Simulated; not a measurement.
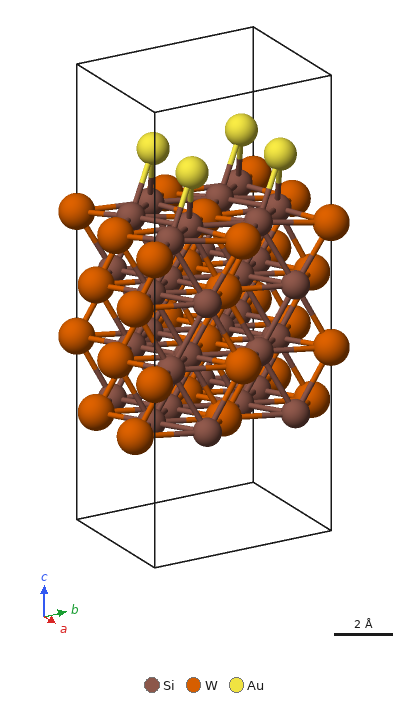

**Figure 1.** The input geometry (ball-and-stick view of the 2 × 2 repeat of the cell, with the vacuum cut short, seen slightly off an axis). An atom can appear more than once, as a periodic image.

# Run report: W₄AuSi₈, geometry relaxation (part 1 of 2)

- system: W₄AuSi₈ (slab, 13 atoms in the cell)
- method: DFT PBEsol, scalar-relativistic, plane waves, PAW, no spin polarisation

The structure derives from an entry of the Crystallography Open Database. The input holds or restrains some coordinates. Forces given for the steps count only the free coordinates. It belongs to a series of runs on one base structure; here: Au over the place (0/4, 1/4) of the surface cell, its height relaxed.

### The input
```yaml
crystal:
  lattice:
    - [4.5290183165, 0.0, 0.0]
    - [-2.2645091583, 3.9078662618, 0.0]
    - [0.0, 0.0, 25.7935274748]
  atoms:
    - { symbol: Si, position: [0.1655010553, 0.3310021106, 0.3295400371] }
    - { symbol: Si, position: [0.8344989447, 0.6689978894, 0.3295400371] }
    - { symbol: W, position: [0.5, 0.0, 0.3295400371] }
    - { symbol: Si, position: [0.6655010553, 0.3310021106, 0.417333735] }
    - { symbol: Si, position: [0.3344989447, 0.6689978894, 0.417333735] }
    - { symbol: W, position: [0.0, 0.0, 0.417333735] }
    - { symbol: Si, position: [0.166012576, 0.3320251519, 0.5057372137] }
    - { symbol: Si, position: [0.833987424, 0.6679748481, 0.5057372137] }
    - { symbol: W, position: [0.5, 0.0, 0.5038736388] }
    - { symbol: Si, position: [0.6614332966, 0.3228665932, 0.5945089737] }
    - { symbol: Si, position: [0.3385667034, 0.6771334068, 0.5945089737] }
    - { symbol: W, position: [0.0, 0.0, 0.5880120847] }
    - { symbol: Au, position: [0.6614332966, 0.5728665932, 0.6813524658] }
basis:
  ecutwfc: 420
kpoints:
  mp_grid: { grid: [7, 7, 1] }
hamiltonian:
  xc: pbesol
scf:
  occupations: { method: gaussian, width: 0.1 }
output:
  forces: true
  eigenvalues: true
  write_density: true
  write_potential: true
  elf: true
  volumetric_format: npy
relax:
  adjacent_minimum: "off"
  f_tol: 0.02
  max_steps: 25
  constraints:
    - { sites: [0, 1, 2, 3, 4, 5, 6, 7, 8, 9, 10, 11] }
    - { site: 12, fix: xy }
efield:
  axis: 3
  dipole_correction: true
  ramp_width: 0.04
```

Run as:
```bash
dft run input.yaml --threads 2 --pin off --max-ram 5120MiB --backend cpu --events-out ev --progress --plain --runs-dir out
```

### Log
```
Engine: dft, aarch64-unknown-linux-gnu
Pseudopotentials: kind: paw
Pseudopotential: Si, paw, valence charge 4, recommended cutoff 420 eV (normal), Si.paw
Pseudopotential: W, paw, valence charge 14, recommended cutoff 420 eV (normal), W.paw
Pseudopotential: Au, paw, valence charge 19, recommended cutoff 420 eV (normal), Au.paw
Functional definition: PBEsol
  exchange = pbesol_x
  correlation = pbesol_c
Crystal: 13 atoms, lattice volume = 456.514 Å³
Basis set: ecut = 420 eV, 8917 PW (Γ), exchange–correlation on 64×64×360 points (8 copies of the dense FFT grid, shifted against one another)
Bands: 67, of which v1, the nominal top of the filled ones, is band 54 counted from 1 (53 counted from 0)
Symmetry: 1 space group operations
Space group: P1 (ITA 1), of the structure as read, at distance tolerance 7.7e-5 Å
k-points: 25 of 49 (time reversal used)
Non-local potential: Si, projectors of the file, l = 0: 2, l = 1: 2, l = 2: 2
Non-local potential: W, projectors of the file, l = 0: 3, l = 1: 2, l = 2: 2, l = 3: 1
Non-local potential: Au, projectors of the file, l = 0: 3, l = 1: 2, l = 2: 2, l = 3: 1
PAW form: soft (Blöchl's): semilocal exchange-correlation on the pseudo side does not see the compensation charge
PAW frozen core: Si, regenerated for the run's functional, and the local potential with it (the file was generated under x = pbe(κ = 0.804, μ = 0.2195149727645171), c = pbe(β = 0.06672455060314922))
PAW frozen core: W, regenerated for the run's functional, and the local potential with it (the file was generated under x = pbe(κ = 0.804, μ = 0.2195149727645171), c = pbe(β = 0.06672455060314922))
PAW frozen core: Au, regenerated for the run's functional, and the local potential with it (the file was generated under x = pbe(κ = 0.804, μ = 0.2195149727645171), c = pbe(β = 0.06672455060314922))
PAW one-centre angular grid: Si, 110 points (default); XC on 64 Gauss nodes
PAW one-centre angular grid: W, 590 points (default); XC on 64 Gauss nodes
PAW one-centre angular grid: Au, 590 points (default); XC on 64 Gauss nodes
Initial density: superposition of atomic densities (neutral atoms: chi_scale 0, normalization atom), corrected by the library's trained network
Initial wavefunctions: pseudopotential atomic-orbital guess
Functional: x = pbesol(κ = 0.804, μ = 0.12345679012345678), c = pbesol(β = 0.046)
SCF iter   1: F=—  HF=-59004.356086 eV  |F-HF|=—  |Δ(HF+E_count)|=         —  Δρ=6.87e-3  dr2=1.83e0  ethr=1.77e-3  p=-0.042 e·Å  D=-1.67e-2 V/Å  ΔV_dip=0.43 eV  dr2_dipole=1.66e-2  V_vac-E_F(+/−)=4.83/4.40 eV  ⟨swp⟩=11.4  Hψ=10259  notcnv=0
efield: sawtooth ramp at fractional position 0.9854 (placed from the atoms, in the widest stretch of the axis that holds none; the zero of the levels goes with the place), width 0.0400; the density the first Hamiltonian is built on has a dipole p = -0.042 e·Å; the dipole correction subtracts the counter field D = -1.67e-2 V/Å, which shifts the + side's vacuum level by +0.43 eV against the − side's; the planar-averaged density in the ramp window peaks in size at 3.6e-5 e/Å³
preconditioner: auto → LDOS  [metal: Δε(μ)=0.009 eV  Ē_g=6.752 eV  σ=0.100 eV  W_gap=0.05  n_scr=82 (ndim 8)  ℏωp=14.2 eV  f_vac=0.517  D(μ)=5.03/eV (n_scr^D=10)  β→1.0]
SCF iter   2: F=—  HF=-59004.277771 eV  |F-HF|=—  |Δ(HF+E_count)|=   7.83e-2  Δρ=4.64e-3  dr2=9.87e-1  ethr=1.71e-3  p=-0.052 e·Å  D=-2.07e-2 V/Å  ΔV_dip=0.53 eV  dr2_dipole=5.64e-2  V_vac-E_F(+/−)=4.64/4.10 eV  ⟨swp⟩=3.1  Hψ=2552  notcnv=0  defer=166
SCF iter   3: F=—  HF=-59004.212376 eV  |F-HF|=—  |Δ(HF+E_count)|=   6.54e-2  Δρ=7.75e-4  dr2=6.38e-3  ethr=9.22e-4  p=-0.040 e·Å  D=-1.60e-2 V/Å  ΔV_dip=0.41 eV  dr2_dipole=1.18e-3  V_vac-E_F(+/−)=4.69/4.27 eV  ⟨swp⟩=2.1  Hψ=1929  notcnv=0  defer=166
SCF iter   4: F=—  HF=-59004.217584 eV  |F-HF|=—  |Δ(HF+E_count)|=   5.21e-3  Δρ=4.16e-4  dr2=3.56e-3  ethr=5.96e-6  p=-0.040 e·Å  D=-1.60e-2 V/Å  ΔV_dip=0.41 eV  dr2_dipole=2.15e-8  V_vac-E_F(+/−)=4.66/4.25 eV  ⟨swp⟩=3.2  Hψ=3679  notcnv=0  defer=153
SCF iter   5: F=—  HF=-59004.217265 eV  |F-HF|=—  |Δ(HF+E_count)|=   3.19e-4  Δρ=2.06e-4  dr2=5.82e-4  ethr=3.33e-6  p=-0.043 e·Å  D=-1.71e-2 V/Å  ΔV_dip=0.44 eV  dr2_dipole=4.18e-5  V_vac-E_F(+/−)=4.66/4.22 eV  ⟨swp⟩=2.2  Hψ=2265  notcnv=0  defer=153
SCF iter   6: F=—  HF=-59004.217210 eV  |F-HF|=—  |Δ(HF+E_count)|=   5.50e-5  Δρ=7.21e-5  dr2=1.26e-4  ethr=5.44e-7  p=-0.044 e·Å  D=-1.73e-2 V/Å  ΔV_dip=0.45 eV  dr2_dipole=1.60e-6  V_vac-E_F(+/−)=4.65/4.21 eV  ⟨swp⟩=2.1  Hψ=2236  notcnv=0  defer=153
iter 7 did not close the SCF: its close was put off until two iterations running show no level that it waits for move by more than its bar (scf_convergence_deferred on its scf_iter line)
SCF iter   7: F=-59004.217204 eV  HF=-59004.217206 eV  |F-HF|=2.11e-6  |Δ(HF+E_count)|=   3.84e-6  Δρ=2.60e-5  dr2=7.38e-6  ethr=9.35e-9  p=-0.044 e·Å  D=-1.75e-2 V/Å  ΔV_dip=0.45 eV  dr2_dipole=3.32e-8  V_vac-E_F(+/−)=4.65/4.20 eV  ⟨swp⟩=28.4  Hψ=21191  notcnv=0
iter 8 did not close the SCF: its close was put off until two iterations running show no level that it waits for move by more than its bar (scf_convergence_deferred on its scf_iter line)
SCF iter   8: F=-59004.217207 eV  HF=-59004.217207 eV  |F-HF|=5.41e-8  |Δ(HF+E_count)|=   1.29e-6  Δρ=7.87e-6  dr2=9.81e-7  ethr=6.90e-9  p=-0.044 e·Å  D=-1.76e-2 V/Å  ΔV_dip=0.45 eV  dr2_dipole=3.06e-9  V_vac-E_F(+/−)=4.65/4.20 eV  ⟨swp⟩=15.4  Hψ=16719  notcnv=0
SCF iter   9: F=-59004.217208 eV  HF=-59004.217208 eV  |F-HF|=6.24e-8  |Δ(HF+E_count)|=   4.69e-7  Δρ=3.04e-6  dr2=7.10e-8  ethr=9.17e-10  p=-0.045 e·Å  D=-1.77e-2 V/Å  ΔV_dip=0.46 eV  dr2_dipole=4.99e-10  V_vac-E_F(+/−)=4.65/4.20 eV  ⟨swp⟩=13.7  Hψ=15556  notcnv=0
SCF 1 converged in 9 iterations: F = -59004.217208 eV  dr2 = 7.10e-8
  greatest PAW one-centre occupation: 1.001 electrons in one spin orbital (limit 2), on the Au atom at site 12 (counted from 0), in its partial waves of l = 0
relax step   1: F+E_penalty+E_count = -59004.21720760 eV  Δ(F+E_penalty+E_count) = +0.000e0 eV  max|allowed force component| = 1.254e0 eV/Å  Δτ_max = 0.0000 Å  (9 SCF iters, dr2 threshold 1.00e-5 eV, accepted)
Initial density: handed on by an earlier stage of this run
Initial wavefunctions: those handed on with the density
iter 1 solved again at ethr=8.20e-4 eV; its pass at ethr=3.10e-3 eV (dr2=8.77e-1 eV) is discarded
SCF iter   1: F=—  HF=-59004.423797 eV  |F-HF|=—  |Δ(HF+E_count)|=         —  Δρ=7.20e-3  dr2=7.78e-1  ethr=8.20e-4  p=-0.045 e·Å  D=-1.77e-2 V/Å  ΔV_dip=0.46 eV  dr2_dipole=3.08e-1  V_vac-E_F(+/−)=4.62/4.16 eV  ⟨swp⟩=1.9  Hψ=5882  notcnv=0  defer=152
efield: sawtooth ramp at fractional position 0.9854 (handed on by an earlier solve), width 0.0400; the density the first Hamiltonian is built on has a dipole p = -0.045 e·Å; the dipole correction subtracts the counter field D = -1.77e-2 V/Å, which shifts the + side's vacuum level by +0.46 eV against the − side's; the planar-averaged density in the ramp window peaks in size at 2.9e-6 e/Å³
preconditioner: auto → LDOS  [metal: Δε(μ)=0.046 eV  Ē_g=6.824 eV  σ=0.100 eV  W_gap=0.26  n_scr=82 (ndim 8)  ℏωp=14.2 eV  f_vac=0.524  D(μ)=6.14/eV (n_scr^D=12)  β→1.0]
SCF iter   2: F=—  HF=-59004.359308 eV  |F-HF|=—  |Δ(HF+E_count)|=   6.45e-2  Δρ=3.87e-3  dr2=7.90e-2  ethr=7.27e-4  p=-0.025 e·Å  D=-9.94e-3 V/Å  ΔV_dip=0.26 eV  dr2_dipole=1.19e-3  V_vac-E_F(+/−)=4.44/4.18 eV  ⟨swp⟩=2.4  Hψ=2410  notcnv=0  defer=152
SCF iter   3: F=—  HF=-59004.348068 eV  |F-HF|=—  |Δ(HF+E_count)|=   1.12e-2  Δρ=1.43e-3  dr2=1.51e-2  ethr=7.39e-5  p=-0.027 e·Å  D=-1.06e-2 V/Å  ΔV_dip=0.27 eV  dr2_dipole=1.22e-4  V_vac-E_F(+/−)=4.46/4.19 eV  ⟨swp⟩=3.0  Hψ=3470  notcnv=0  defer=154
SCF iter   4: F=—  HF=-59004.344534 eV  |F-HF|=—  |Δ(HF+E_count)|=   3.53e-3  Δρ=2.17e-4  dr2=5.31e-4  ethr=1.41e-5  p=-0.026 e·Å  D=-1.05e-2 V/Å  ΔV_dip=0.27 eV  dr2_dipole=2.46e-5  V_vac-E_F(+/−)=4.46/4.19 eV  ⟨swp⟩=2.7  Hψ=2826  notcnv=0  defer=154
SCF iter   5: F=-59004.344444 eV  HF=-59004.344494 eV  |F-HF|=5.00e-5  |Δ(HF+E_count)|=   4.04e-5  Δρ=9.68e-5  dr2=9.44e-5  ethr=9.19e-8  p=-0.027 e·Å  D=-1.06e-2 V/Å  ΔV_dip=0.27 eV  dr2_dipole=1.14e-5  V_vac-E_F(+/−)=4.46/4.18 eV  ⟨swp⟩=27.5  Hψ=22047  notcnv=0
SCF 2 converged in 5 iterations: F = -59004.344444 eV  dr2 = 9.44e-5
relax step   2: F+E_penalty+E_count = -59004.34444363 eV  Δ(F+E_penalty+E_count) = -1.272e-1 eV  max|allowed force component| = 1.172e-1 eV/Å  Δτ_max = 0.1948 Å  (5 SCF iters, dr2 threshold 9.84e-5 eV, accepted)
SCF iter   1: F=—  HF=-59004.345237 eV  |F-HF|=—  |Δ(HF+E_count)|=         —  Δρ=4.85e-4  dr2=2.79e-3  ethr=2.96e-5  p=-0.027 e·Å  D=-1.06e-2 V/Å  ΔV_dip=0.27 eV  dr2_dipole=1.18e-3  V_vac-E_F(+/−)=4.46/4.19 eV  ⟨swp⟩=2.0  Hψ=2976  notcnv=0  defer=113
efield: sawtooth ramp at fractional position 0.9854 (handed on by an earlier solve), width 0.0400; the density the first Hamiltonian is built on has a dipole p = -0.027 e·Å; the dipole correction subtracts the counter field D = -1.06e-2 V/Å, which shifts the + side's vacuum level by +0.27 eV against the − side's; the planar-averaged density in the ramp window peaks in size at 3.4e-6 e/Å³
preconditioner: auto → LDOS  [metal: Δε(μ)=0.017 eV  Ē_g=6.868 eV  σ=0.100 eV  W_gap=0.09  n_scr=82 (ndim 8)  ℏωp=14.2 eV  f_vac=0.523  D(μ)=6.16/eV (n_scr^D=12)  β→1.0]
SCF iter   2: F=—  HF=-59004.345088 eV  |F-HF|=—  |Δ(HF+E_count)|=   1.49e-4  Δρ=3.17e-4  dr2=5.82e-4  ethr=2.61e-6  p=-0.028 e·Å  D=-1.10e-2 V/Å  ΔV_dip=0.28 eV  dr2_dipole=1.28e-6  V_vac-E_F(+/−)=4.47/4.19 eV  ⟨swp⟩=2.5  Hψ=3179  notcnv=0  defer=114
SCF iter   3: F=—  HF=-59004.345268 eV  |F-HF|=—  |Δ(HF+E_count)|=   1.81e-4  Δρ=1.16e-4  dr2=9.01e-5  ethr=5.44e-7  p=-0.028 e·Å  D=-1.13e-2 V/Å  ΔV_dip=0.29 eV  dr2_dipole=3.98e-6  V_vac-E_F(+/−)=4.48/4.18 eV  ⟨swp⟩=3.0  Hψ=2884  notcnv=0  defer=114
SCF iter   4: F=—  HF=-59004.345248 eV  |F-HF|=—  |Δ(HF+E_count)|=   1.98e-5  Δρ=1.71e-5  dr2=2.11e-6  ethr=8.42e-8  p=-0.028 e·Å  D=-1.12e-2 V/Å  ΔV_dip=0.29 eV  dr2_dipole=3.04e-7  V_vac-E_F(+/−)=4.47/4.19 eV  ⟨swp⟩=2.6  Hψ=2817  notcnv=0  defer=114
SCF iter   5: F=-59004.345248 eV  HF=-59004.345248 eV  |F-HF|=1.14e-7  |Δ(HF+E_count)|=   6.29e-7  Δρ=4.27e-6  dr2=1.77e-7  ethr=8.03e-10  p=-0.028 e·Å  D=-1.12e-2 V/Å  ΔV_dip=0.29 eV  dr2_dipole=1.49e-8  V_vac-E_F(+/−)=4.47/4.18 eV  ⟨swp⟩=22.8  Hψ=17711  notcnv=0
SCF 3 converged in 5 iterations: F = -59004.345248 eV  dr2 = 1.77e-7
relax step   3: F+E_penalty+E_count = -59004.34524798 eV  Δ(F+E_penalty+E_count) = -8.043e-4 eV  max|allowed force component| = 1.457e-3 eV/Å  Δτ_max = 0.0124 Å  (5 SCF iters, dr2 threshold 8.59e-7 eV, accepted)
iter 1 solved again at ethr=1.59e-10 eV; its pass at ethr=3.10e-3 eV (dr2=1.70e-7 eV) is discarded
SCF iter   1: F=—  HF=-59004.345287 eV  |F-HF|=—  |Δ(HF+E_count)|=         —  Δρ=4.31e-6  dr2=1.70e-7  ethr=1.59e-10  p=-0.028 e·Å  D=-1.12e-2 V/Å  ΔV_dip=0.29 eV  dr2_dipole=1.17e-8  V_vac-E_F(+/−)=4.47/4.18 eV  ⟨swp⟩=1.0  Hψ=4100  notcnv=0
efield: sawtooth ramp at fractional position 0.9854 (handed on by an earlier solve), width 0.0400; the density the first Hamiltonian is built on has a dipole p = -0.028 e·Å; the dipole correction subtracts the counter field D = -1.12e-2 V/Å, which shifts the + side's vacuum level by +0.29 eV against the − side's; the planar-averaged density in the ramp window peaks in size at 3.1e-6 e/Å³
preconditioner: auto → LDOS  [metal: Δε(μ)=0.020 eV  Ē_g=6.865 eV  σ=0.100 eV  W_gap=0.11  n_scr=82 (ndim 8)  ℏωp=14.2 eV  f_vac=0.523  D(μ)=6.16/eV (n_scr^D=12)  β→1.0]
SCF iter   2: F=—  HF=-59004.345248 eV  |F-HF|=—  |Δ(HF+E_count)|=   3.87e-5  Δρ=4.90e-6  dr2=3.01e-7  ethr=1.59e-10  p=-0.028 e·Å  D=-1.12e-2 V/Å  ΔV_dip=0.29 eV  dr2_dipole=7.72e-12  V_vac-E_F(+/−)=4.47/4.19 eV  ⟨swp⟩=3.3  Hψ=3472  notcnv=0
SCF iter   3: F=-59004.345248 eV  HF=-59004.345248 eV  |F-HF|=3.27e-10  |Δ(HF+E_count)|=   3.12e-8  Δρ=6.92e-7  dr2=5.83e-9  ethr=9.35e-11  p=-0.028 e·Å  D=-1.12e-2 V/Å  ΔV_dip=0.29 eV  dr2_dipole=3.54e-13  V_vac-E_F(+/−)=4.47/4.19 eV  ⟨swp⟩=12.2  Hψ=14847  notcnv=0
SCF 4 converged in 3 iterations: F = -59004.345248 eV  dr2 = 5.83e-9
relax step   4: F+E_penalty+E_count = -59004.34524811 eV  Δ(F+E_penalty+E_count) = -1.320e-7 eV  max|allowed force component| = 1.631e-3 eV/Å  Δτ_max = 0.0000 Å  (3 SCF iters, accepted)
```

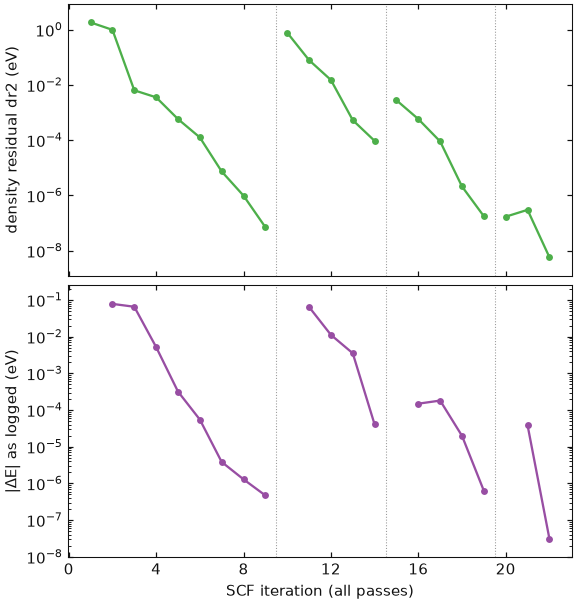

**Figure 2.** Convergence of the self-consistent field: density residual dr2 and size of the energy change against the SCF iteration. The dotted lines part the SCF passes of the relaxation: geometry steps, rejected trials and re-solves on a re-selected basis. The passes take 9, 5, 5 and 3 iterations.

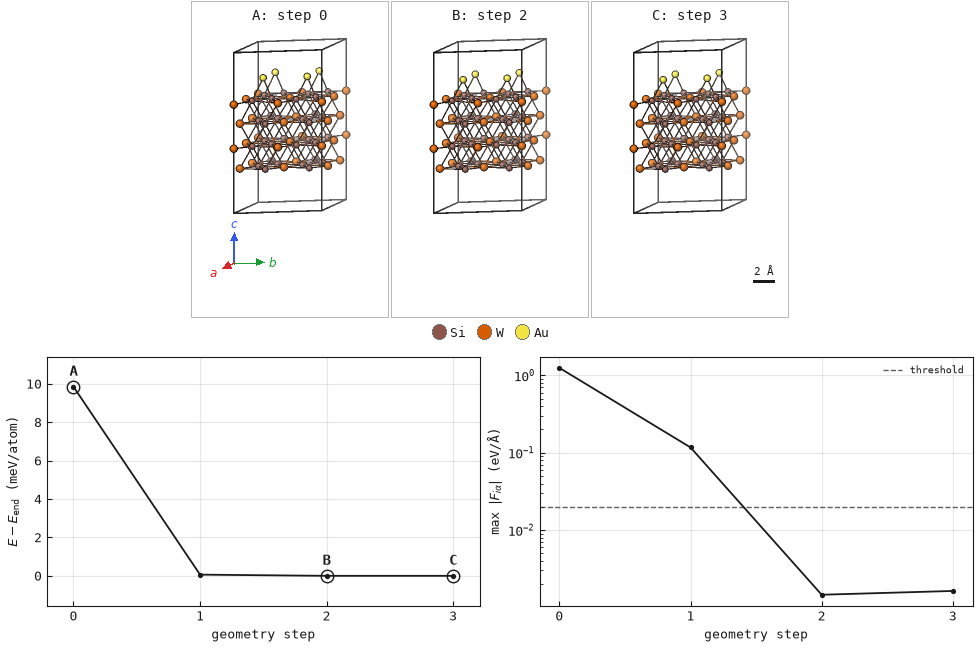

**Figure 3.** Frames of the restrained relaxation (ball-and-stick view of the 2 × 2 repeat of the cell, with the vacuum cut short, seen slightly off an axis) above the curves, on which the letters mark them (the first geometry is step 0 here and step 1 in the log).

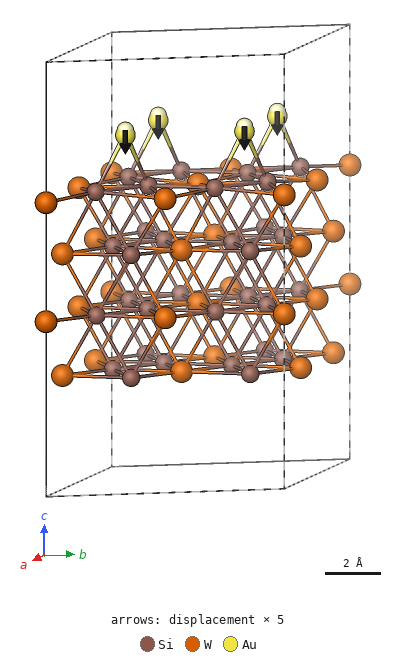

**Figure 4.** Start (faint) and end (solid) with the displacements as black arrows, magnified 5 times (ball-and-stick view of the 2 × 2 repeat of the cell, with the vacuum cut short, seen slightly off an axis). The atom that moves furthest is Au13 (0.18 Å). Si and W stay in place. The cell stays as it was. Among the contacts that change: Si10–Au13 2.508 → 2.347 Å, Si11–Au13 2.840 → 2.699 Å. Among the angles that change: Si10–Au13–Si11 59.1° → 63.0°. Over 3 geometry steps the energy falls by 9.8 meV per atom. Largest force component: 1.3 eV/Å at the start, 0.0016 eV/Å at the end. (Atoms are counted from 1 in the order of the input.)

Cost: the PBEsol relaxation behind this (13 atoms in its input) took 3.4 min (wall time) on 2 threads of Arm Neoverse V2, with a peak memory of 1.1 GiB. The host was shared, and the program was a development build.
